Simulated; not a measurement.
# Zone-centre vibrations of cubic BN

BN (space group F4̄3m, No. 216), with a = 3.607 Å. The modes were computed with PBE+D3(BJ) from force constants that density-functional perturbation theory gave on 4 × 4 × 4 wavevectors (a plane-wave cutoff of 420 eV and 12 × 12 × 12 k-points), at the computed lattice constants. Each line is drawn with a width of 12 cm⁻¹, chosen for the plot; the lines are those of transverse modes, and the longitudinal ones of polar modes lie higher.

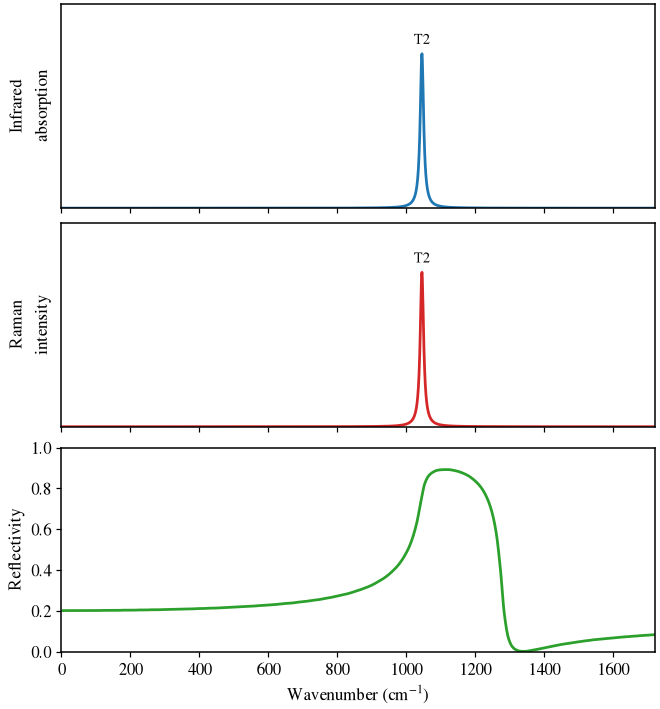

With two atoms in the primitive cell there are 3 optical modes. The two transverse ones lie at 1045.9 cm⁻¹; the longitudinal one is lifted by its electric field. The crystal lacks a centre of inversion, which lets a mode appear in both spectra: 1046 cm⁻¹. The vibrations raise the dielectric constant from 4.60 (electrons alone) to 6.89. By the Lyddane–Sachs–Teller relation the longitudinal partner of the single infrared mode then lies at 1280 cm⁻¹. More than 80 % of the light is reflected from about 1050 to 1220 cm⁻¹: the reststrahlen band. The reflectivity treats each mode as an oscillator whose damping is assumed to be 2 % of its frequency.

Measured cost: 85 s on 4 threads of Intel Xeon 6975P-C (Granite Rapids), shared host (DFPT phonons and Raman tensors, PBE+D3(BJ), BN, 2 atoms, k-mesh 12×12×12, cutoff 420 eV, q-mesh 4×4×4).
